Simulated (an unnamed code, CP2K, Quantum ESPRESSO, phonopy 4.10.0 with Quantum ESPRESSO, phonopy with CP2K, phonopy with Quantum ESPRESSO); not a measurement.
## Aluminum: heat capacity C_V against temperature, fitted and tested on a withheld row

System: Aluminum, 1 Al in the cell, space group Fm-3m. Cell as run: a = 2.838, b = 2.838, c = 2.838 Å, angles 60.0, 60.0, 60.0°, 1 atoms.

Method: DFT PBEsol, plane waves, GBRV ultrasoft pseudopotentials (phonopy 4.10.0 with Quantum ESPRESSO 7.5). Settings shared by all rows: X PBEsol, P GBRV ultrasoft, cutoff 40 Ry, smearing width 0.00735 Ry, 5×5×5 k-mesh, own relaxed cell on, 3×3×3 supercell, displacement 0.02 Å, n displaced cells 1. These are harmonic frequencies at zero temperature: anharmonic shifts and linewidths and thermal expansion are left out. The q mesh stands for a supercell only 8.5 Å across, so branches between the solved wavevectors are rough.

Harmonic thermodynamic functions per atom, summed by phonopy over a mesh off the zone centre; melting is ignored.

Computed values, one withheld:

| temperature (K) | heat capacity C_V (J/mol-atom/K) |
| --- | --- |
| 0 | 0.00 |
| 50 | 3.50 |
| 100 | 12.38 |
| 200 | 20.38 |
| 300 | 22.74 |
| 400 | ? |
| 500 | 24.11 |
| 600 | 24.36 |
| 700 | 24.51 |
| 800 | 24.61 |
| 900 | 24.68 |
| 1000 | 24.73 |

**Question.** What heat capacity C_V should the row at temperature = 400 K hold? Fit a suitable law to the other rows.

**Law.** At high temperature the harmonic heat capacity approaches 3R as C_V = 3R (1 − Θ²/20T² + b/T⁴), a parabola in 1/T², with Θ the second-moment Debye temperature. Only rows above 0.85 × 3R are used. In symbols, C_V = c0 + c1 w + c2 w², w = 10⁴/T², with heat capacity C_V in J/mol-atom/K.

**Fit.** Least squares on 7 rows gives c0 = 24.9408, c1 = -21.3211 and c2 = 13.6247.

| temperature (K) | w | computed | fit | computed − fit |
| --- | --- | --- | --- | --- |
| 300 | 0.11111 | 22.74 | 22.740 | 0.000 |
| 500 | 0.04 | 24.11 | 24.110 | 0.000 |
| 600 | 0.027778 | 24.36 | 24.359 | 0.001 |
| 700 | 0.020408 | 24.51 | 24.511 | -0.001 |
| 800 | 0.015625 | 24.61 | 24.611 | -0.001 |
| 900 | 0.012346 | 24.68 | 24.680 | 0.000 |
| 1000 | 0.01 | 24.73 | 24.729 | 0.001 |

The intercept, 24.94, stands against 3R = 24.94 J/(mol K). From the linear term, Θ = √(−20 × 10⁴ c1 / c0) = 413 K.

**Prediction.** At temperature = 400 K, w = 0.0625, so the law predicts 23.661 J/mol-atom/K. The computed value is 23.66 J/mol-atom/K, within one unit of its last digit of the prediction. The row lies between fitted rows, so this is an interpolation. The miss is of the size of the rounding of the printed values.

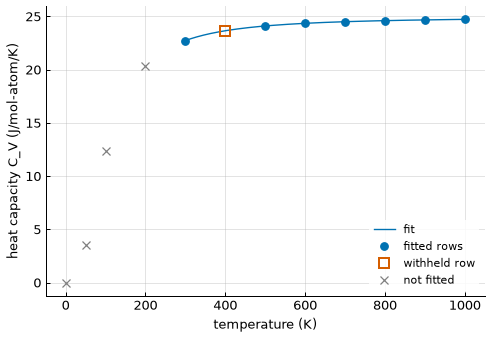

The rows, the fitted law and the withheld row.

Run time: 3.2 min on 4 threads of Arm Neoverse V2, shared host (Quantum ESPRESSO, forces on displaced supercells, PBEsol, Al, 1 atom in the unit cell, k-mesh 5×5×5, supercell 3×3×3).

[Hosts, paths, dates, database ids (printed as entryN), source tags and the programs' standing remarks are cut or masked in the printed files.]
